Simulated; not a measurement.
## Two runs on Al₄N₄F

System: Al₄N₄F (slab, 9 atoms in the cell).
Method of run A: DFT LDA, scalar-relativistic, plane waves, PAW, PAW set soft_1, spin-polarised.

The structure derives from an entry of the Crystallography Open Database. Text and figures count atoms from 1; the logs count them from 0 in places.

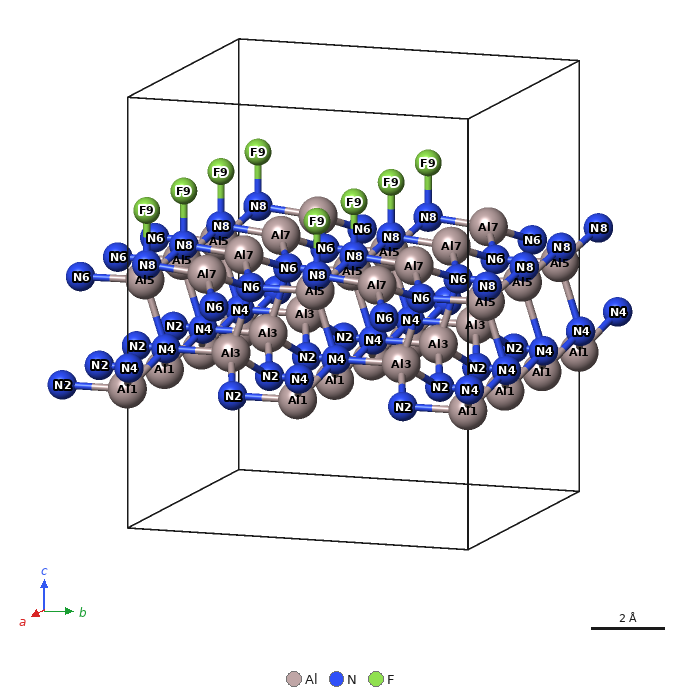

**Figure 1.** The structure (ball-and-stick view of the 3 × 2 repeat of the cell, with the vacuum cut short, seen slightly off an axis; bonded neighbours outside the cell are drawn too; atoms are numbered from 1 in the order of the input). An atom can appear more than once, as a periodic image.

## Input file, run A
```yaml
crystal:
  lattice:
    - [3.0886572978, 0.0, 0.0]
    - [0.0, 4.9430255636, 0.0]
    - [0.0, 0.0, 20.503915418]
  atoms:
    - { symbol: Al, position: [0.0, 0.9984939568, 0.1950846908] }
    - { symbol: "N", position: [0.0, 0.6165060432, 0.1950846908] }
    - { symbol: Al, position: [0.5, 0.4984939568, 0.2385699737] }
    - { symbol: "N", position: [0.5, 0.1165060432, 0.2385699737] }
    - { symbol: Al, position: [0.5, 0.9929020997, 0.3301570619] }
    - { symbol: "N", position: [0.5, 0.6149997343, 0.3290884702] }
    - { symbol: Al, position: [0.0, 0.4656985128, 0.3579705798] }
    - { symbol: "N", position: [0.0, 0.1126057682, 0.3659747548] }
    - { symbol: F, position: [0.0, 0.1126057682, 0.4396192256], spin: 1.0 }
basis:
  ecutwfc: 420
kpoints:
  mp_grid: { grid: [9, 6, 1] }
hamiltonian:
  xc: lda
  pseudopotentials: { kind: paw, paw: { folder: soft_1 } }
scf:
  occupations: { method: gaussian, width: 0.05 }
output:
  forces: true
  eigenvalues: true
  populations: true
magnetization:
  spin_polarized: true
efield:
  axis: 3
  dipole_correction: true
  ramp_width: 0.04
```

Launched with:
```bash
dft run input.yaml --threads 1 --pin off --max-ram 3072MiB --backend cpu --events-out ev --progress --plain --runs-dir out
```

Hardware: 1 thread of Arm Neoverse V2, 24 GiB of memory available, shared host.

## Output, shortened to warnings, some set-up lines, iterations and results (run A)
```
Warning: [file] the record states the generating functional pbe (its physics header spells it `PBE`), which answers neither for hamiltonian.xc's functional nor for the lda family's — results may be inconsistent (PPs are generated against a specific XC)
Warning: [file] the record states the generating functional pbe (its physics header spells it `PBE`), which answers neither for hamiltonian.xc's functional nor for the lda family's — results may be inconsistent (PPs are generated against a specific XC)
Warning: [file] the record states the generating functional pbe (its physics header spells it `PBE`), which answers neither for hamiltonian.xc's functional nor for the lda family's — results may be inconsistent (PPs are generated against a specific XC)
Basis set: ecut = 420 eV, 6115 PW (Γ)
Symmetry: 2 space group operations
k-points: 20 of 54 (time reversal used)
Initial density: superposition of atomic densities (neutral atoms: chi_scale 0, normalization atom)
[...]
SCF iter   1: F=—  HF=-4355.999089 eV  |F-HF|=—  |Δ(HF+E_count)|=         —  Δρ=5.07e-2 (↑4.84e-2 ↓5.07e-2)  dr2=3.70e1  dr2_m=5.64e-1  M=0.985 μB ∫|m|=1.025 μB  β_m=0.30  …
SCF iter   2: F=—  HF=-4346.113368 eV  |F-HF|=—  |Δ(HF+E_count)|=    9.89e0  Δρ=2.31e-2 (↑2.31e-2 ↓2.28e-2)  dr2=6.26e0  dr2_m=4.88e-1  M=0.405 μB ∫|m|=0.496 μB  β_m=0.30  …
SCF iter   3: F=—  HF=-4345.030717 eV  |F-HF|=—  |Δ(HF+E_count)|=    1.08e0  Δρ=1.86e-2 (↑1.86e-2 ↓1.42e-2)  dr2=3.77e0  dr2_m=3.37e-1  M=0.325 μB ∫|m|=0.389 μB  β_m=0.30  …
SCF iter   4: F=—  HF=-4344.594303 eV  |F-HF|=—  |Δ(HF+E_count)|=   4.36e-1  Δρ=9.87e-3 (↑9.87e-3 ↓7.70e-3)  dr2=6.63e-1  dr2_m=1.23e-1  M=0.532 μB ∫|m|=0.562 μB  β_m=0.30  …
SCF iter   5: F=—  HF=-4344.488365 eV  |F-HF|=—  |Δ(HF+E_count)|=   1.06e-1  Δρ=7.67e-3 (↑7.67e-3 ↓4.74e-3)  dr2=2.03e-1  dr2_m=9.20e-2  M=0.456 μB ∫|m|=0.490 μB  β_m=0.30  …
[... 15 lines ...]
SCF iter  21: F=—  HF=-4344.522404 eV  |F-HF|=—  |Δ(HF+E_count)|=   7.49e-8  Δρ=5.40e-7 (↑5.40e-7 ↓3.96e-7)  dr2=2.04e-9  dr2_m=3.16e-10  M=0.260 μB ∫|m|=0.265 μB  β_m=0.84  …
SCF iter  22: F=—  HF=-4344.522404 eV  |F-HF|=—  |Δ(HF+E_count)|=   2.99e-9  Δρ=2.70e-7 (↑2.70e-7 ↓2.17e-7)  dr2=6.46e-10  dr2_m=7.82e-11  M=0.260 μB ∫|m|=0.265 μB  β_m=0.86  …
SCF iter  23: F=-4344.522404 eV  HF=-4344.522404 eV  |F-HF|=1.01e-10  |Δ(HF+E_count)|=  1.71e-10  Δρ=1.34e-7 (↑9.87e-8 ↓1.34e-7)  dr2=1.58e-10  dr2_m=1.22e-11  M=0.260 μB …
SCF iter  24: F=-4344.522404 eV  HF=-4344.522404 eV  |F-HF|=1.76e-10  |Δ(HF+E_count)|=   1.17e-7  Δρ=8.47e-8 (↑5.20e-8 ↓8.47e-8)  dr2=6.66e-11  dr2_m=7.52e-12  M=0.260 μB …
SCF 1 converged in 24 iterations: F = -4344.522404 eV  dr2 = 6.66e-11
SCF converged after 24 iterations
Magnetization: 0.2603 μB (19.6302 up, 19.3698 down)
Absolute magnetization: 0.2654 μB (∫|ρ↑−ρ↓|, with the PAW one-centre terms)
Spin contamination: 0.0034 ħ² per cell (⟨S²⟩ above its minimum at these occupations)
Per-site moments (μB) at R_I (Å): [(0.0007317486986956428, 0.7739423905556687), (0.0016536046675334705, 0.7739423905556687), (0.000875036766130699, 0.7739423905556687), (0.007096140724659457, 0.7739423905556687), (0.0012876476632962524, 0.7464318900353621), (0.009588854721500182, …
Free energy (F): -4344.522404 eV
Harris-Foulkes:  -4344.522404 eV  (|F-HF|=1.76e-10)
Internal energy: -4344.518257 eV  (E = F + TS)
E sigma→0 (E₀):  -4344.520330 eV
Entropy (-TS):   -0.004147 eV (-0.461 meV/atom)
Fermi energy:    -0.342991 eV
Dipole field:    D = -0.035249 V/Å  (p = -0.060979 e·Å, saw-weighted, corrected)
Work function:   Φ+ = 4.8293 eV   Φ− = 4.1065 eV
Levels:          The Fermi level and band energies are counted from a zero that moves with the ramp; work functions are not
--- Per-component energies (eV) ---
  E_band       = -350.694905
  E_kinetic    = 815.453815
  E_local      = -16521.278215  (includes V_loc(G=0)·N_el)
  E_nonlocal   = 278.114168
  E_hartree    = 7884.792555
  E_xc         = -462.698724
  E_vxc        = -518.194666  (∫ρ·V_xc dr)
  E_paw        = -2448.832641  (= ΣΔE_a)
  E_vpaw       = -174.171366  (= ΣTr[D̂ρ^β])
  E_aug_tail   = 0.003998  (compensation charges beyond the density's cutoff)
  E_efield     = 0.001075  (sawtooth field / dipole correction)
  E_vefield    = -0.207773  (∫n·V_field dr)
  E_ewald      = 6109.269418
  E_core_change = 0.656294  (= ΣΔE_core)
  E_smearing   = -0.004147  (= −TS)
  E_closure    = 0.000000  (closes the sum)
  Σ components = -4344.522404   (vs F -4344.522404, Δ=0.00e0)
--- Forces (eV/Å), atoms counted from 1 ---
  atom   1  Al    -0.00000000    -1.63672027     1.12298868
  atom   2  N      0.00000000     0.58233130     1.40157873
  atom   3  Al     0.00000000     0.91467399    -2.63330697
  atom   4  N      0.00000000     0.14477876     0.47088218
  atom   5  Al    -0.00000000    -1.12056151    -1.68230318
  atom   6  N     -0.00000000    -0.07084148     0.33142186
  atom   7  Al     0.00000000     1.84635971     0.32543602
  atom   8  N     -0.00000000    -0.54547477    -2.79981468
  atom   9  F     -0.00000000    -0.11451812     3.46372350
  max |Σ_I F_I| component: 6.06e-4 eV/Å
--- Löwdin populations: 9 sites ---
  site symbol       q [e]    m [muB]
     0     Al      1.9540     0.0039
     1      N      5.9444     0.0025
     2     Al      2.0199     0.0071
[...]
```

The input of run B differs as follows (lines with − go, lines with + come):
```diff
-    - { symbol: F, position: [0.0, 0.1126057682, 0.4396192256], spin: 1.0 }
+    - { symbol: F, position: [0.0, 0.1126057682, 0.4591276947], spin: 1.0 }
```

Predict how the results change.

With the same functional and potentials, run B lies 81.3 meV per atom lower. A gap of 0.32 eV opens on the mesh, where run A has none. The net moment of the cell goes from 0.26 to 1.00 μB. The largest force goes from 3.466 to 2.657 eV/Å. The work function goes from 4.83 to 8.11 eV. The SCF takes 17 iterations against 24.

## Output, shortened to warnings, some set-up lines, iterations and results (run B)
```
Warning: [file] the record states the generating functional pbe (its physics header spells it `PBE`), which answers neither for hamiltonian.xc's functional nor for the lda family's — results may be inconsistent (PPs are generated against a specific XC)
Warning: [file] the record states the generating functional pbe (its physics header spells it `PBE`), which answers neither for hamiltonian.xc's functional nor for the lda family's — results may be inconsistent (PPs are generated against a specific XC)
Warning: [file] the record states the generating functional pbe (its physics header spells it `PBE`), which answers neither for hamiltonian.xc's functional nor for the lda family's — results may be inconsistent (PPs are generated against a specific XC)
Basis set: ecut = 420 eV, 6115 PW (Γ)
Symmetry: 2 space group operations
k-points: 20 of 54 (time reversal used)
[...]
SCF iter   1: F=—  HF=-4357.199280 eV  |F-HF|=—  |Δ(HF+E_count)|=         —  Δρ=5.18e-2 (↑4.89e-2 ↓5.18e-2)  dr2=3.78e1  dr2_m=6.08e-1  M=1.000 μB ∫|m|=1.058 μB  β_m=0.30  …
SCF iter   2: F=—  HF=-4346.956415 eV  |F-HF|=—  |Δ(HF+E_count)|=    1.02e1  Δρ=2.34e-2 (↑1.76e-2 ↓2.34e-2)  dr2=5.23e0  dr2_m=3.31e-1  M=1.000 μB ∫|m|=1.056 μB  β_m=0.30  …
SCF iter   3: F=—  HF=-4345.556664 eV  |F-HF|=—  |Δ(HF+E_count)|=    1.40e0  Δρ=1.36e-2 (↑1.24e-2 ↓1.36e-2)  dr2=1.11e0  dr2_m=1.27e-1  M=0.963 μB ∫|m|=1.027 μB  β_m=0.30  …
SCF iter   4: F=—  HF=-4345.401805 eV  |F-HF|=—  |Δ(HF+E_count)|=   1.55e-1  Δρ=1.06e-2 (↑8.19e-3 ↓1.06e-2)  dr2=5.02e-1  dr2_m=9.43e-2  M=1.000 μB ∫|m|=1.052 μB  β_m=0.30  …
SCF iter   5: F=—  HF=-4345.252999 eV  |F-HF|=—  |Δ(HF+E_count)|=   1.49e-1  Δρ=4.87e-3 (↑4.39e-3 ↓4.87e-3)  dr2=6.09e-2  dr2_m=4.43e-2  M=1.000 μB ∫|m|=1.054 μB  β_m=1.00  …
[... 8 lines ...]
SCF iter  14: F=—  HF=-4345.254104 eV  |F-HF|=—  |Δ(HF+E_count)|=   1.90e-6  Δρ=2.39e-6 (↑2.29e-6 ↓2.39e-6)  dr2=4.48e-8  dr2_m=2.57e-10  M=1.000 μB ∫|m|=1.051 μB  β_m=1.20  …
SCF iter  15: F=—  HF=-4345.254104 eV  |F-HF|=—  |Δ(HF+E_count)|=   2.15e-7  Δρ=1.24e-6 (↑1.24e-6 ↓1.04e-6)  dr2=8.22e-9  dr2_m=1.68e-10  M=1.000 μB ∫|m|=1.051 μB  β_m=1.20  …
SCF iter  16: F=-4345.254104 eV  HF=-4345.254104 eV  |F-HF|=1.86e-8  |Δ(HF+E_count)|=   5.56e-8  Δρ=5.16e-7 (↑5.16e-7 ↓4.88e-7)  dr2=1.75e-9  dr2_m=2.14e-11  M=1.000 μB …
SCF iter  17: F=-4345.254104 eV  HF=-4345.254104 eV  |F-HF|=3.99e-9  |Δ(HF+E_count)|=   1.44e-7  Δρ=1.91e-7 (↑1.91e-7 ↓1.91e-7)  dr2=1.67e-10  dr2_m=1.62e-11  M=1.000 μB …
SCF 1 converged in 17 iterations: F = -4345.254104 eV  dr2 = 1.67e-10
this state was not tested for a lower state beside it, because the mixer in use, unlike msr1, does not test its closes by its own steps (another_mixer; see scf.mixing.algorithm and scf.lower_state_search)
SCF converged after 17 iterations
Magnetization: 1.0000 μB (20.0000 up, 19.0000 down)
Absolute magnetization: 1.0521 μB (∫|ρ↑−ρ↓|, with the PAW one-centre terms)
Spin contamination: 0.0022 ħ² per cell (⟨S²⟩ above its minimum at these occupations)
Per-site moments (μB) at R_I (Å): [(0.006334269136601324, 0.7739423905556687), (0.013174721258519645, 0.7739423905556687), (0.00025819215229715007, 0.7739423905556687), (0.018433888912032004, 0.7739423905556687), (0.004104886283912296, 0.7464318900353621), (0.004713060538197291, …
Free energy (F): -4345.254104 eV
Harris-Foulkes:  -4345.254104 eV  (|F-HF|=3.99e-9)
Internal energy: -4345.254104 eV  (E = F + TS)
E sigma→0 (E₀):  -4345.254104 eV
Entropy (-TS):   -0.000000 eV (-0.000 meV/atom)
Fermi energy:    -1.963744 eV
Dipole field:    D = -0.198844 V/Å  (p = -0.343994 e·Å, saw-weighted, corrected)
Work function:   Φ+ = 8.1086 eV   Φ− = 4.0315 eV
Levels:          The Fermi level and band energies are counted from a zero that moves with the ramp; work functions are not
--- Per-component energies (eV) ---
  E_band       = -342.803781
  E_kinetic    = 809.748195
  E_local      = -15772.425774  (includes V_loc(G=0)·N_el)
  E_nonlocal   = 277.573080
  E_hartree    = 7517.208922
  E_xc         = -461.372147
  E_vxc        = -516.498160  (∫ρ·V_xc dr)
  E_paw        = -2448.273499  (= ΣΔE_a)
  E_vpaw       = -173.512975  (= ΣTr[D̂ρ^β])
  E_aug_tail   = 0.003937  (compensation charges beyond the density's cutoff)
  E_efield     = 0.034201  (sawtooth field / dipole correction)
  E_vefield    = -2.110033  (∫n·V_field dr)
  E_ewald      = 5731.592688
  E_core_change = 0.656294  (= ΣΔE_core)
  E_smearing   = -0.000000  (= −TS)
  E_closure    = 0.000000  (closes the sum)
  Σ components = -4345.254104   (vs F -4345.254104, Δ=0.00e0)
--- Forces (eV/Å), atoms counted from 1 ---
  atom   1  Al    -0.00000000    -1.66393616     2.07207979
  atom   2  N      0.00000000     0.73604217     0.87097579
  atom   3  Al     0.00000000     0.90485723    -1.96512739
  atom   4  N      0.00000000     0.12263246    -0.77055366
  atom   5  Al    -0.00000000    -0.56375932     0.05181182
  atom   6  N     -0.00000000    -0.11706233    -0.11900698
  atom   7  Al     0.00000000     0.60735465     1.26532388
  atom   8  N     -0.00000000    -0.35008732    -1.20905416
  atom   9  F      0.00000000     0.32397014    -0.19565099
[...]
```

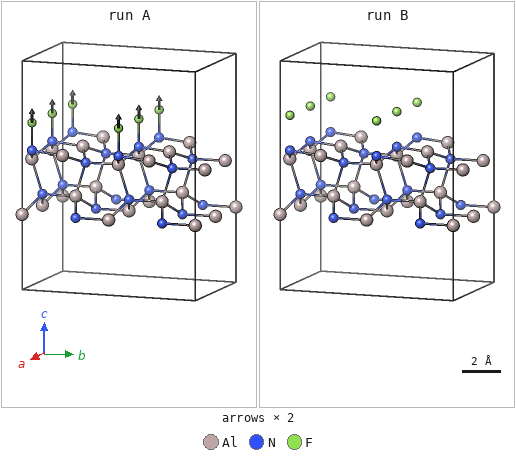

**Figure 2.** The two input geometries at one scale (ball-and-stick view of the 2 × 2 repeat of the cell, with the vacuum cut short, seen slightly off an axis). The black arrows on the first give the shifts of the atoms relative to the cell, magnified 2 times. The F atom moves most: 0.40 Å. Al and N stay in place. The lattice vectors keep their values. Among the contacts that change: F–N 1.510 → 1.910 Å.

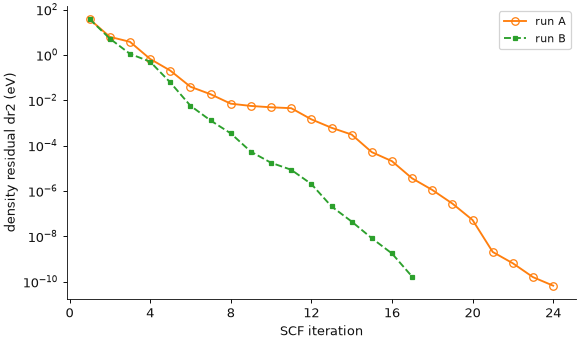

**Figure 3.** Convergence of the two runs: density residual dr2 against the SCF iteration. Run A takes 24 iterations in all, and run B takes 17.

## The two runs side by side

| quantity | run A | run B |
| --- | --- | --- |
| outcome | converged | converged |
| free energy per atom (eV) | −482.7247 | −482.8060 |
| energy per atom, smearing taken to zero (eV) | −482.7245 | −482.8060 |
| gap on the mesh (eV) | 0.00 | 0.32 |
| net moment of the cell (μB) | 0.26 | 1.00 |
| absolute moment of the cell (μB) | 0.27 | 1.05 |
| work function (eV) | 4.83 | 8.11 |
| largest force (eV/Å) | 3.466 | 2.657 |
| SCF iterations | 24 | 17 |
| irreducible k-points | 20 | 20 |
| plane waves at Γ | 6115 | 6115 |
| wall time (shared host) | 72 s | 64 s |

For run A: Warnings: the PAW datasets were made with another functional. For run B: Warnings: the PAW datasets were made with another functional; no lower state was ruled out.
